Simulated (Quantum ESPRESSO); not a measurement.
## CaF2 (Fluorite): zone-centre phonons

Which modes does CaF2 (Fluorite) have at the zone centre?

Main program and level: Quantum ESPRESSO 7.5; DFT LDA, scalar-relativistic, plane waves, PseudoDojo norm-conserving pseudopotentials.

**Measured values to reproduce.**

For CaF2, fluorite (Bridgman-grown crystal machined into a cylinder, 15 K), “Microwave characterisation of CaF2 at cryogenic temperatures using a dielectric resonator technique” (2012, arxiv:1209.0110) gives, by TE011 dielectric resonator: static dielectric constant (real relative permittivity at 29.25 GHz, 15 K) 6.483 ± 0.026 [Microwave value at 29.25 GHz; abstract gives 6.484 at 15 K; uncertainty dominated by …].

Most raw output is cut from this account.

### 1. Set-up

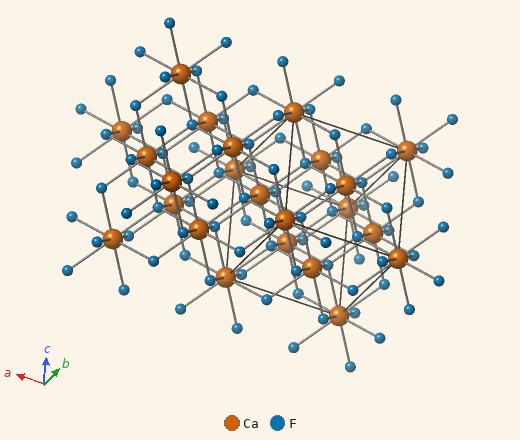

The cell as given, from a free direction (calcium orange, fluorine blue). 2×1×1 cells are drawn. This picture shows the conventional cell, with its axes. Some periodic images of atoms are drawn too.

### 2. A first look

Before anything dear is run, a loose run with smearing shows whether this is a metal and how far the cell is from rest.

Input file probe.in:

```
 &control
    calculation='scf',
    prefix='x',
    outdir='./tmp',
    pseudo_dir='./pseudo',
    tprnfor=.true.,
    tstress=.true.,
    verbosity='high',
 /
 &system
    ibrav=0,
    nat=3,
    ntyp=2,
    ecutwfc=92.0,
    occupations='smearing',
    smearing='gaussian',
    degauss=0.01,
 /
 &electrons
    conv_thr=1.0d-07,
    mixing_beta=0.7,
    electron_maxstep=100,
 /
ATOMIC_SPECIES
 Ca     40.0780  Ca.upf
 F      18.9984  F.upf
CELL_PARAMETERS angstrom
    -2.731000000    0.000000000    2.731000000
     0.000000000    2.731000000    2.731000000
    -2.731000000    2.731000000    0.000000000
ATOMIC_POSITIONS crystal
 Ca     0.000000000   0.000000000   0.000000000
 F      0.750000000   0.750000000   0.750000000
 F      0.250000000   0.250000000   0.250000000
K_POINTS automatic
 6 6 6 0 0 0
```

Launch:

```
OMP_NUM_THREADS=1 mpirun -n 4 pw.x -nk 4 -in probe.in > probe.out
```

Run time: 5.7 s. Hardware: 4 MPI ranks of Arm Neoverse V1, shared host; 22 s of CPU time.

Numbers from this step:

```yaml
volume_per_atom: 13.58 Å³
pressure: -6.742 GPa
gap_on_the_k_mesh: 6.947 eV
```

A gap of 6.9 eV opens on this mesh, so the crystal is taken as an insulator; the start stands at -6.7 GPa.

### 3. Relaxing the cell and atoms

The relaxation runs at a cutoff a fifth above that of the response, since stress converges more slowly with the basis than frequencies do. Forces and stress are brought to rest with tight thresholds.

Input file relax.in:

```
 &control
    calculation='vc-relax',
    prefix='x',
    outdir='./tmp',
    pseudo_dir='./pseudo',
    tprnfor=.true.,
    tstress=.true.,
    forc_conv_thr=2.0d-05,
    etot_conv_thr=1.0d-07,
    nstep=40,
 /
 &system
    ibrav=0,
    nat=3,
    ntyp=2,
    ecutwfc=110,
    occupations='fixed',
    nbnd=14,
 /
 &electrons
    conv_thr=1.0d-11,
    mixing_beta=0.7,
    electron_maxstep=100,
 /
 &ions
 /
 &cell
    press_conv_thr=0.2,
 /
ATOMIC_SPECIES
 Ca     40.0780  Ca.upf
 F      18.9984  F.upf
CELL_PARAMETERS angstrom
    -2.731000000    0.000000000    2.731000000
     0.000000000    2.731000000    2.731000000
    -2.731000000    2.731000000    0.000000000
ATOMIC_POSITIONS crystal
 Ca     0.000000000   0.000000000   0.000000000
 F      0.750000000   0.750000000   0.750000000
 F      0.250000000   0.250000000   0.250000000
K_POINTS automatic
 6 6 6 0 0 0
```

Launch:

```
OMP_NUM_THREADS=1 mpirun -n 4 pw.x -nk 4 -in relax.in > relax.out
```

Wall time 43 s (4 MPI ranks).

Relaxation path:

```csv
step,energy less that of the first step (eV),largest force (eV/Å),pressure (GPa),volume (Å³)
1,0.0000,0.0000,-6.70,40.74
2,-0.0466,0.0000,-4.08,39.36
3,-0.0688,0.0000,0.72,37.39
4,-0.0694,0.0000,-0.06,37.67
5,-0.0694,0.0000,0.00,37.65
6,-0.0694,0.0000,0.00,37.65
7,-0.0693,0.0000,0.00,37.65
```

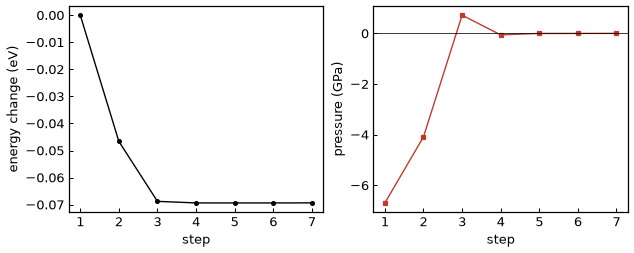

Energy and pressure along the relaxation.

```csv
"conventional cell, symmetrised",before,after,change
a (Å),5.462,5.320,-2.6 %
b (Å),5.462,5.320,-2.6 %
c (Å),5.462,5.320,-2.6 %
volume (Å³/atom),13.58,12.55,-7.6 %
```

Final coordinates:

```cif
data_structure
_symmetry_space_group_name_H-M 'P 1'
_symmetry_Int_Tables_number 1
_cell_length_a 3.7621
_cell_length_b 3.7621
_cell_length_c 3.7621
_cell_angle_alpha 60.000
_cell_angle_beta 60.000
_cell_angle_gamma 60.000
_cell_volume 37.65
loop_
_atom_site_label
_atom_site_type_symbol
_atom_site_fract_x
_atom_site_fract_y
_atom_site_fract_z
_atom_site_occupancy
Ca1 Ca 0.00000 0.00000 0.00000 1
F2 F 0.75000 0.75000 0.75000 1
F3 F 0.25000 0.25000 0.25000 1
```

The last row of the table of steps is pw.x's closing run on a basis chosen anew for the final cell, so its energy can jump.

Numbers from this step:

```
volume per atom   : 12.55 Å³
pressure          : 0.002 GPa
gap on the k-mesh : 7.427 eV
```

The volume changes by -7.6 % from the cell with which this run began.

### 4. Ground state

The response is built on this ground state, so it is converged far tighter than an energy would need. With a gap, occupations are fixed, which also allows the response to an electric field.

Input file scf.in:

```
 &control
    calculation='scf',
    prefix='x',
    outdir='./tmp',
    pseudo_dir='./pseudo',
    tprnfor=.true.,
    tstress=.true.,
 /
 &system
    ibrav=0,
    nat=3,
    ntyp=2,
    ecutwfc=92.0,
    occupations='fixed',
    nbnd=14,
 /
 &electrons
    conv_thr=1.0d-12,
    mixing_beta=0.7,
    electron_maxstep=100,
 /
ATOMIC_SPECIES
 Ca     40.0780  Ca.upf
 F      18.9984  F.upf
CELL_PARAMETERS angstrom
    -2.660214922    0.000000000    2.660214922
     0.000000000    2.660214922    2.660214922
    -2.660214922    2.660214922    0.000000000
ATOMIC_POSITIONS crystal
 Ca     0.000000000   0.000000000   0.000000000
 F      0.750000000   0.750000000   0.750000000
 F      0.250000000   0.250000000   0.250000000
K_POINTS automatic
 8 8 8 0 0 0
```

Launch:

```
OMP_NUM_THREADS=1 mpirun -n 4 pw.x -nk 4 -in scf.in > scf.out
```

Elapsed: 14 s, on 4 MPI ranks.

Numbers from this step:

```
pressure : -0.009 GPa
```

The cell stands at -0.009 GPa, close enough for phonons.

### 5. Zone-centre response

At q = 0 one unit cell holds all displacements; symmetry groups them into irreducible representations that are solved one by one. The response to a field gives ε∞ and the Born charges, which polar modes need.

Input file ph.in:

```
phonons
 &inputph
    prefix='x',
    outdir='./tmp',
    fildyn='g.dyn',
    tr2_ph=1.0d-18,
    epsil=.true.,
 /
0.000000000000 0.000000000000 0.000000000000
```

Launch:

```
OMP_NUM_THREADS=1 mpirun -n 4 ph.x -nk 4 -in ph.in > ph.out
```

Elapsed: 4.6 min, on 4 MPI ranks.

This step gave:

```
miss of the charge sum rule                                       : 2.10e-4 e
largest acoustic frequency at the zone centre before the sum rule : -2.78 cm⁻¹
highest optical zone-centre mode (no LO-TO term)                  : 339.6 cm⁻¹
lowest optical zone-centre mode                                   : 278.8 cm⁻¹
mean high-frequency dielectric constant                           : 2.365
largest Born charge in size (third of the trace)                  : 2.382 e
```

Born charge (rows field, columns displacement), before the sum rule (e), principal values of the symmetric part by kind of site:

```csv
atom,atoms with these values,low,middle,high,mean
Ca1,1,2.38,2.38,2.38,2.38
F2,2,-1.19,-1.19,-1.19,-1.19
```

In full for Ca1:

```
2.38 0.00 0.00
0.00 2.38 0.00
0.00 0.00 2.38
```

High-frequency dielectric tensor:

```
2.36 0.00 0.00
0.00 2.36 0.00
0.00 0.00 2.36
```

The acoustic modes at Γ come out as far as 2.8 cm⁻¹ from zero, where they should vanish, a small numerical error; the Born charges miss their sum rule by 2.1e-4 e, which is good.

### 6. Zone-centre analysis

A rigid shift of the crystal must cost nothing, but grids and finite bases break this; the acoustic sum rule is imposed before the matrix is diagonalised again. With Born charges the intensities follow, and the static dielectric tensor.

Input file dynmat.in:

```
 &input
    fildyn='g.dyn',
    asr='simple',
    fileig='dynmat.eig',
    lperm=.true.,
 /
```

Launch:

```
dynmat.x -in dynmat.in > dynmat.out
```

It took 0.46 s on 1 thread.

Read from the output:

| Quantity | Value |
| --- | --- |
| mean static dielectric constant | 7.255 |

Unit eigenvectors of the mass-weighted matrix after the sum rule; no LO-TO term. Modes at Γ, with each element's share of the kinetic energy:

```csv
mode,frequency (cm⁻¹),symmetry,Ca %,F %
1,0.0,acoustic,51,49
2,0.0,acoustic,51,49
3,0.0,acoustic,51,49
4,278.8,T1u,49,51
5,278.8,T1u,49,51
6,278.8,T1u,49,51
7,339.6,T2g,0,100
8,339.6,T2g,0,100
9,339.6,T2g,0,100
```

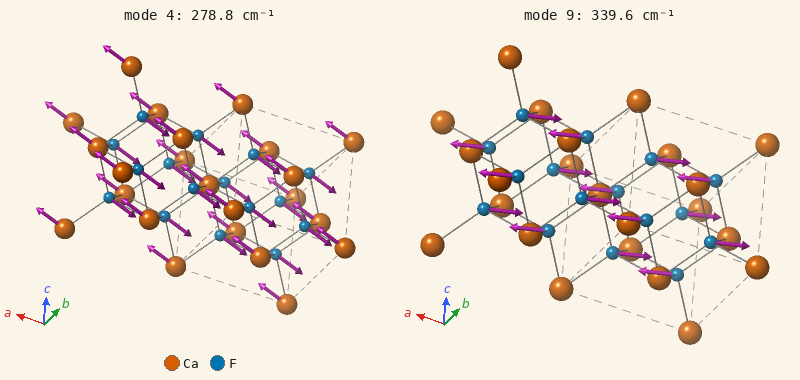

Displacement patterns of modes 4 and 9 at Γ; arrows are exaggerated. 2×1×1 conventional cells are drawn. Some periodic images of atoms are drawn too.

Degenerate modes summed, no LO-TO term. Infrared lines, with heights relative to the strongest:

```csv
position (cm⁻¹),lines merged,label,"IR intensity, relative"
279,3,T1u,100
340,3,T2g,0.0
```

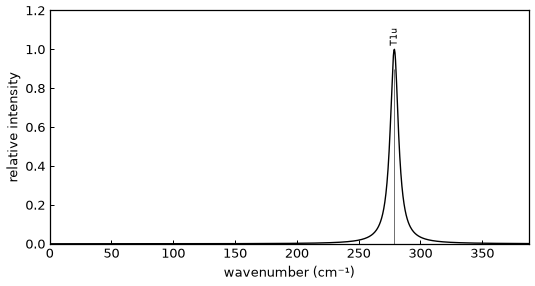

The infrared spectrum, broadened with Lorentzians of width 8 cm⁻¹; bars mark the lines.

Static dielectric tensor (ions relaxed, fixed cell):

```
7.25 0.00 0.00
0.00 7.25 0.00
0.00 0.00 7.25
```

The rule moves no optical mode by more than 0.1 cm⁻¹.

### 7. The LO-TO splitting (1 0 0)

A longitudinal polar mode sets up a macroscopic field that stiffens it; the term hangs on the direction from which q goes to zero.

Input file dynmat.in:

```
 &input
    fildyn='g.dyn',
    asr='simple',
    fileig='dynmat.eig',
    q(1)=1.0,
    q(2)=0.0,
    q(3)=0.0,
 /
```

Launch:

```
dynmat.x -in dynmat.in > dynmat.out
```

The job ended after 0.46 s (1 thread).

Numbers from this step:

| Item | Value |
| --- | --- |
| highest mode moved by the LO-TO term | 488.4 cm⁻¹ |

Zone-centre frequencies as printed; negative means imaginary. Modes:

```csv
mode,frequency (cm⁻¹)
1,0
2,0
3,0
4,278.8
5,278.8
6,339.6
7,339.6
8,339.6
9,488.4
```

The field moves one mode, from 279 to 488 cm⁻¹; the others stay.

### 8. Summary of results

- space group after relaxation: Fm-3m
- volume per atom: 12.6 Å³
- gap on the k-mesh: 7.43 eV
- highest optical zone-centre mode (no LO-TO term): 339.6 cm⁻¹
- lowest optical zone-centre mode: 278.8 cm⁻¹
- highest mode moved by the LO-TO term: 488.4 cm⁻¹
- mean high-frequency dielectric constant: 2.36
- largest Born charge in size (third of the trace): 2.38 e
- mean static dielectric constant: 7.25
- imaginary optical modes at the zone centre (no q mesh in this session): none

In words: At the LDA level the optical modes of CaF2 (Fluorite) at the zone centre (no LO-TO term) run from 279 to 340 cm⁻¹. Along the directions run, the highest mode that the macroscopic field moves lies at 488 cm⁻¹. Lattice motion raises the mean dielectric constant from 2.365 to 7.255. The Born charge of Ca is 2.382 e against a formal charge of +2, somewhat above it. Of the 6 optical modes, 3 are infrared active alone and 3 are Raman active alone; inversion symmetry keeps the two sets apart. These are harmonic frequencies at zero temperature: anharmonic shifts and linewidths and thermal expansion are left out.

Comparison with the measured values:

| quantity | measured | LDA PseudoDojo norm-conserving, Quantum ESPRESSO |
| --- | --- | --- |
| static dielectric constant (mean of the tensor) | 6.483 | 7.25 (+11.9 %) |

Measured values from arxiv:1209.0110 (2012).

**Verdict.** The static dielectric constant is off by +11.9 %: fair agreement. The grades are ours: good and fair within 10 and 25 % for the static dielectric constant. For static dielectric constant the calculation has a static lattice, without zero-point motion or thermal expansion (measured at up to 15 K).

[Host names and launcher messages were left out of these logs when they were recorded.]

[Logs are printed without paths, hosts, clocks, repeated set-up lines and the standing remarks that a program may print on its own settings, such as how far it seeks lower states.]

[Hosts, paths, dates, database ids (printed as entryN), source tags and the programs' standing remarks are cut or masked in the printed files.]
